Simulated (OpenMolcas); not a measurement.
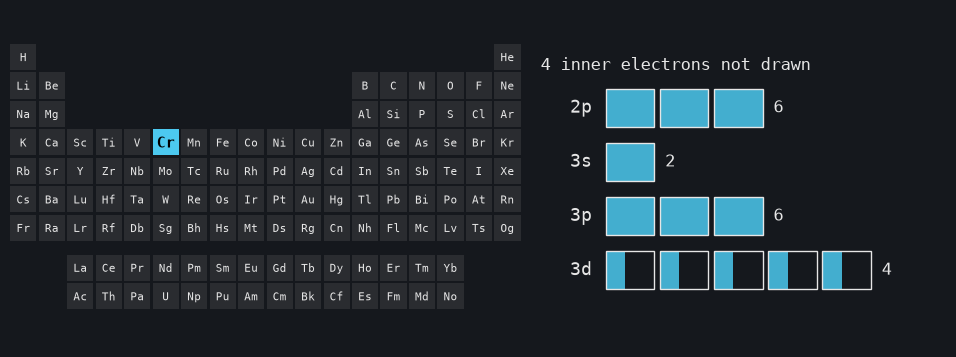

Left, the place of chromium in the periodic table; right, the outer shells of the leading configuration of the lowest level: a box for each of the 2l + 1 orbitals, shaded by the share of the shell that is filled, with the electron count at the right.

## Multiconfigurational calculation for Cr²⁺ (part 1 of 2)

Cr²⁺, among 5 point charges of −2 e at 2.21 Å, square pyramid (C4v), axial distortion 0.88, whose field is part of the energies. Computed at this level: state-averaged CASSCF, active space 4 electrons in the shell 3d, basis ANO-RCC-VDZP, DKH2 scalar Hamiltonian, spin-orbit coupling by RASSI with atomic mean-field integrals (OpenMolcas).

**Input file**
```
&GATEWAY
Coord
1

Cr 0.0 0.0 0.0
Basis=ANO-RCC-VDZP
Group=NoSym
NoMove
AngMom=0.0 0.0 0.0
AMFI
XField
5 Angstrom 0
2.210000 0.000000 0.000000 -2.000000
0.000000 2.210000 0.000000 -2.000000
-2.210000 0.000000 0.000000 -2.000000
0.000000 -2.210000 0.000000 -2.000000
0.000000 0.000000 1.944800 -2.000000
&SEWARD
&RASSCF
FileOrb=start.orb
Symmetry=1
Spin=5
nActEl=4 0 0
Inactive=9
Ras2=5
CIRoot=5 5 1
SDav=5
CIMx=300
Iter=120 100
PrWF=0.3
OrbListing=Nothing
MaxOrb=0
SupSym
1
10 10 11 12 13 14 23 24 25 26 27
>>> COPY $Project.JobIph JOB001
&RASSCF
FileOrb=start.orb
Symmetry=1
Spin=3
nActEl=4 0 0
Inactive=9
Ras2=5
CIRoot=45 45 1
SDav=45
CIMx=300
Iter=120 100
PrWF=0.3
OrbListing=Nothing
MaxOrb=0
SupSym
1
10 10 11 12 13 14 23 24 25 26 27
>>> COPY $Project.JobIph JOB002
&RASSCF
FileOrb=start.orb
Symmetry=1
Spin=1
nActEl=4 0 0
Inactive=9
Ras2=5
CIRoot=50 50 1
SDav=50
CIMx=300
Iter=120 100
PrWF=0.3
OrbListing=Nothing
MaxOrb=0
SupSym
1
10 10 11 12 13 14 23 24 25 26 27
>>> COPY $Project.JobIph JOB003
&RASSI
NrOfJobIphs=3 5 45 50
1 2 3 4 5
1 2 3 4 5 6 7 8 9 10 11 12 13 14 15 16 17 18 19 20 21 22 23 24 25 26 27
28 29 30 31 32 33 34 35 36 37 38 39 40 41 42 43 44 45
1 2 3 4 5 6 7 8 9 10 11 12 13 14 15 16 17 18 19 20 21 22 23 24 25 26 27
28 29 30 31 32 33 34 35 36 37 38 39 40 41 42 43 44 45 46 47 48 49 50
IphNames
JOB001
JOB002
JOB003
EJob
SpinOrbit
DIPRint=1.0
SOCoupling=1000.0
Subsets=2
Property=9
'ANGMOM' 1 'ANGMOM' 2 'ANGMOM' 3 'MLTPL  1' 1 'MLTPL  1' 2 'MLTPL  1' 3
'AMFI' 1 'AMFI' 2 'AMFI' 3
SOProperty=3
'ANGMOM' 1 'ANGMOM' 2 'ANGMOM' 3
```

The file start.orb holds starting orbitals from an earlier step. A driver script formed the levels outside the program, from RASSI's spin-orbit matrix and the active-space energies, averaged over the components of each term or state.

Command:
```bash
OMP_NUM_THREADS=1 MOLCAS_MEM=1689 MOLCAS_PROJECT=a pymolcas a.inp > a.log  # once for each step of the input, in one work folder
```

**The program's output (extracts)**
```
--- SEWARD ---
Basis set label: CR.ANO-RCC...5S4P2D1F.

      Electronic valence basis set:
      ------------------
      Associated Effective Charge  24.000000 au
      Associated Actual Charge     24.000000 au
      Nuclear Model: Point charge

      Shell  nPrim  nBasis  Cartesian Spherical Contaminant
         s      21       5        X
         p      15       4        X
         d      10       2                 X
         f       6       1                 X
                  Relativistic Douglas-Kroll-Hess integrals:
                    - DKH order of Hamiltonian: 2
                    - DKH order of Properties : 0
                  Atomic mean-field integrals
--- RASSCF ---
Wave function specifications:
      -----------------------------

      Number of closed shell electrons          18
      Number of electrons in active shells       4
      Max number of holes in RAS1 space          0
      Max nr of electrons in RAS3 space          0
      Number of inactive orbitals                9
      Number of active orbitals                  5
      Number of secondary orbitals              20
      Spin quantum number                      2.0
      State symmetry                             1
Orbital specifications:
      -----------------------

      Symmetry species                           1
                                                 a
      Frozen orbitals                            0
      Inactive orbitals                          9
      Active orbitals                            5
      RAS1 orbitals                              0
      RAS2 orbitals                              5
      RAS3 orbitals                              0
      Secondary orbitals                        20
      Deleted orbitals                           0
      Number of basis functions                 34
      Number of CSFs                             5
      Number of root(s) required                 5
      Iter CI   SX   CI       RASSCF       Energy    max ROT     max BLB   max BLB  Level Ln srch  Step   QN
          iter iter root      energy       change     param      element    value   shift minimum  type update
 Nr of preliminary CI iterations:   1
      Total energies have been shifted. Add                -1000.00 au
        1   1    7    0   -53.71567455    0.00E+00  -1.59E-01*  14  27 1  1.71E-01*  0.00   0.00    SX    NO
        2   1    8    0   -53.75940616   -4.37E-02*  9.26E-02    9  22 1  1.85E-01*  0.00   0.00    SX    NO
        3   1    7    0   -53.76789656   -8.49E-03* -7.25E-02    7  20 1 -1.26E-01*  0.00   0.00    SX    NO
        4   1    7    0   -53.77557285   -7.68E-03*  5.70E-02    9  22 1  1.03E-01*  0.00   0.00    SX    NO
        5   1    7    0   -53.77841021   -2.84E-03* -2.33E-02    7  20 1 -8.14E-02*  0.00   0.54    LS   YES
        6   1    6    0   -53.78542007   -7.01E-03*  3.57E-03    7  20 1 -5.50E-03*  0.00   1.11    QN   YES
        7   1    5    0   -53.78550290   -8.28E-05*  6.57E-05    9  22 1  7.19E-04*  0.00   0.98    QN   YES
        8   1    4    0   -53.78550319   -2.89E-07*  2.33E-05    6  16 1  1.03E-04*  0.00   1.18    QN   YES
        9   1    3    0   -53.78550320   -8.31E-09   8.38E-07    7  20 1 -1.66E-06   0.00   1.01    QN   YES
      Convergence after  9 iterations
       10   1    3    0   -53.78550320   -4.09E-12   8.38E-07    7  20 1 -2.45E-07   0.00   1.01    QN   YES
      Natural orbitals and occupation numbers for root  1
      sym 1:   1.000000   1.000000   0.000000   1.000000   1.000000
      Natural orbitals and occupation numbers for root  2
      sym 1:   1.000000   1.000000   0.000000   1.000000   1.000000
      Natural orbitals and occupation numbers for root  3
      sym 1:   0.000000   1.000000   1.000000   1.000000   1.000000
::    RASSCF root number  1 Total energy:  -1053.80636201
::    RASSCF root number  2 Total energy:  -1053.78985468
::    RASSCF root number  3 Total energy:  -1053.78552204
::    RASSCF root number  4 Total energy:  -1053.77288862
::    RASSCF root number  5 Total energy:  -1053.77288862
--- RASSCF ---
Wave function specifications:
      -----------------------------

      Number of closed shell electrons          18
      Number of electrons in active shells       4
      Max number of holes in RAS1 space          0
      Max nr of electrons in RAS3 space          0
      Number of inactive orbitals                9
      Number of active orbitals                  5
      Number of secondary orbitals              20
      Spin quantum number                      1.0
      State symmetry                             1
Orbital specifications:
      -----------------------

      Symmetry species                           1
                                                 a
      Frozen orbitals                            0
      Inactive orbitals                          9
      Active orbitals                            5
      RAS1 orbitals                              0
      RAS2 orbitals                              5
      RAS3 orbitals                              0
      Secondary orbitals                        20
      Deleted orbitals                           0
      Number of basis functions                 34
      Number of CSFs                            45
      Number of root(s) required                45
      Iter CI   SX   CI       RASSCF       Energy    max ROT     max BLB   max BLB  Level Ln srch  Step   QN
          iter iter root      energy       change     param      element    value   shift minimum  type update
 Nr of preliminary CI iterations:   1
      Total energies have been shifted. Add                -1000.00 au
        1   1    4    0   -53.64967854    0.00E+00  -2.08E-02   11  24 1 -1.68E-02*  0.00   0.00    SX    NO
        2   1    7    0   -53.65051539   -8.37E-04*  1.25E-02    7  22 1 -2.63E-02*  0.00   0.00    SX    NO
        3   1    6    0   -53.65069473   -1.79E-04*  1.14E-02    8  20 1  1.81E-02*  0.00   0.00    SX    NO
        4   1    6    0   -53.65079907   -1.04E-04*  9.40E-03    8  20 1 -1.58E-02*  0.00   0.00    SX    NO
        5   1    6    0   -53.65087833   -7.93E-05* -4.20E-03    8  20 1  1.32E-02*  0.00   0.54    LS   YES
        6   1    5    0   -53.65105945   -1.81E-04*  8.10E-05    8  20 1  2.33E-04*  0.00   1.02    QN   YES
        7   1    3    0   -53.65105951   -6.08E-08*  1.71E-06    6  16 1 -6.46E-06   0.00   1.01    QN   YES
        8   1    3    0   -53.65105951   -4.23E-11  -2.53E-07    6  16 1 -1.36E-06   0.00   1.22    QN   YES
      Convergence after  8 iterations
        9   1    3    0   -53.65105951   -2.73E-12  -2.53E-07    7  22 1 -2.85E-08   0.00   1.22    QN   YES
      Natural orbitals and occupation numbers for root  1
      sym 1:   0.988217   1.009104   0.134700   1.815531   0.052448
      Natural orbitals and occupation numbers for root  2
      sym 1:   0.988217   1.815531   0.052448   1.009104   0.134700
      Natural orbitals and occupation numbers for root  3
      sym 1:   1.516320   0.998277   0.033074   0.998277   0.454053
::    RASSCF root number  1 Total energy:  -1053.72641480
::    RASSCF root number  2 Total energy:  -1053.72641480
::    RASSCF root number  3 Total energy:  -1053.71910271
::    RASSCF root number  4 Total energy:  -1053.71366441
::    RASSCF root number  5 Total energy:  -1053.70816340
::    RASSCF root number  6 Total energy:  -1053.70816340
::    RASSCF root number  7 Total energy:  -1053.70797705
::    RASSCF root number  8 Total energy:  -1053.70704883
::    RASSCF root number  9 Total energy:  -1053.70118893
::    RASSCF root number 10 Total energy:  -1053.70060290
::    RASSCF root number 11 Total energy:  -1053.70060290
::    RASSCF root number 12 Total energy:  -1053.69628018
::    RASSCF root number 13 Total energy:  -1053.69217904
::    RASSCF root number 14 Total energy:  -1053.68921813
::    RASSCF root number 15 Total energy:  -1053.68833808
::    RASSCF root number 16 Total energy:  -1053.68479427
::    RASSCF root number 17 Total energy:  -1053.68479427
::    RASSCF root number 18 Total energy:  -1053.67922874
::    RASSCF root number 19 Total energy:  -1053.67795409
::    RASSCF root number 20 Total energy:  -1053.67795409
::    RASSCF root number 21 Total energy:  -1053.67752301
::    RASSCF root number 22 Total energy:  -1053.67694146
::    RASSCF root number 23 Total energy:  -1053.67694146
::    RASSCF root number 24 Total energy:  -1053.66998538
::    RASSCF root number 25 Total energy:  -1053.66332264
::    RASSCF root number 26 Total energy:  -1053.66332264
::    RASSCF root number 27 Total energy:  -1053.66186749
::    RASSCF root number 28 Total energy:  -1053.66019723
::    RASSCF root number 29 Total energy:  -1053.65507683
::    RASSCF root number 30 Total energy:  -1053.65507683
--- RASSCF ---
Wave function specifications:
      -----------------------------

      Number of closed shell electrons          18
      Number of electrons in active shells       4
      Max number of holes in RAS1 space          0
      Max nr of electrons in RAS3 space          0
      Number of inactive orbitals                9
      Number of active orbitals                  5
      Number of secondary orbitals              20
      Spin quantum number                      0.0
      State symmetry                             1
Orbital specifications:
      -----------------------

      Symmetry species                           1
                                                 a
      Frozen orbitals                            0
      Inactive orbitals                          9
      Active orbitals                            5
      RAS1 orbitals                              0
      RAS2 orbitals                              5
      RAS3 orbitals                              0
      Secondary orbitals                        20
      Deleted orbitals                           0
      Number of basis functions                 34
      Number of CSFs                            50
      Number of root(s) required                50
      Iter CI   SX   CI       RASSCF       Energy    max ROT     max BLB   max BLB  Level Ln srch  Step   QN
          iter iter root      energy       change     param      element    value   shift minimum  type update
 Nr of preliminary CI iterations:   1
      Total energies have been shifted. Add                -1000.00 au
        1   1    3    0   -53.58451796    0.00E+00   8.96E-03   14  25 1  8.03E-03*  0.00   0.00    SX    NO
        2   1    6    0   -53.58471842   -2.00E-04*  5.28E-03    7  22 1 -1.29E-02*  0.00   0.00    SX    NO
        3   1    6    0   -53.58475947   -4.10E-05* -4.86E-03    8  20 1  8.97E-03*  0.00   0.00    SX    NO
        4   1    6    0   -53.58478482   -2.54E-05*  4.04E-03    9  21 1 -7.91E-03*  0.00   0.00    SX    NO
        5   1    6    0   -53.58480363   -1.88E-05* -1.84E-03    9  21 1  6.65E-03*  0.00   0.54    LS   YES
        6   1    4    0   -53.58485030   -4.67E-05*  2.14E-05    8  20 1  4.51E-05   0.00   1.01    QN   YES
        7   1    3    0   -53.58485031   -4.75E-09   1.07E-06    6  16 1 -5.30E-06   0.00   1.03    QN   YES
      Convergence after  7 iterations
        8   1    3    0   -53.58485031   -2.34E-11   1.07E-06    6  16 1 -9.59E-07   0.00   1.03    QN   YES
      Natural orbitals and occupation numbers for root  1
      sym 1:   1.523715   0.579960   0.182045   1.523715   0.190564
      Natural orbitals and occupation numbers for root  2
      sym 1:   1.031209   0.097263   0.956408   1.727883   0.187237
      Natural orbitals and occupation numbers for root  3
      sym 1:   1.727883   0.956408   0.187237   1.031209   0.097263
::    RASSCF root number  1 Total energy:  -1053.68341137
::    RASSCF root number  2 Total energy:  -1053.68322500
::    RASSCF root number  3 Total energy:  -1053.68322500
::    RASSCF root number  4 Total energy:  -1053.67605049
::    RASSCF root number  5 Total energy:  -1053.67393891
::    RASSCF root number  6 Total energy:  -1053.66742946
::    RASSCF root number  7 Total energy:  -1053.66742946
::    RASSCF root number  8 Total energy:  -1053.66605508
::    RASSCF root number  9 Total energy:  -1053.66248049
::    RASSCF root number 10 Total energy:  -1053.66171784
::    RASSCF root number 11 Total energy:  -1053.65925368
::    RASSCF root number 12 Total energy:  -1053.65726171
::    RASSCF root number 13 Total energy:  -1053.65726171
::    RASSCF root number 14 Total energy:  -1053.64821031
::    RASSCF root number 15 Total energy:  -1053.64302676
::    RASSCF root number 16 Total energy:  -1053.64252125
::    RASSCF root number 17 Total energy:  -1053.64156774
::    RASSCF root number 18 Total energy:  -1053.64156774
::    RASSCF root number 19 Total energy:  -1053.63724637
::    RASSCF root number 20 Total energy:  -1053.62538315
::    RASSCF root number 21 Total energy:  -1053.62209517
::    RASSCF root number 22 Total energy:  -1053.62209517
::    RASSCF root number 23 Total energy:  -1053.62207977
::    RASSCF root number 24 Total energy:  -1053.62041871
::    RASSCF root number 25 Total energy:  -1053.60752971
::    RASSCF root number 26 Total energy:  -1053.60421616
::    RASSCF root number 27 Total energy:  -1053.60421616
::    RASSCF root number 28 Total energy:  -1053.59790713
::    RASSCF root number 29 Total energy:  -1053.59548209
::    RASSCF root number 30 Total energy:  -1053.59523730
```

(Continued in part 2.) Outcome of the run: converged.

The OpenMolcas run behind this took 20 s (wall time) on one thread of Arm Neoverse V2. The host was shared with other jobs.
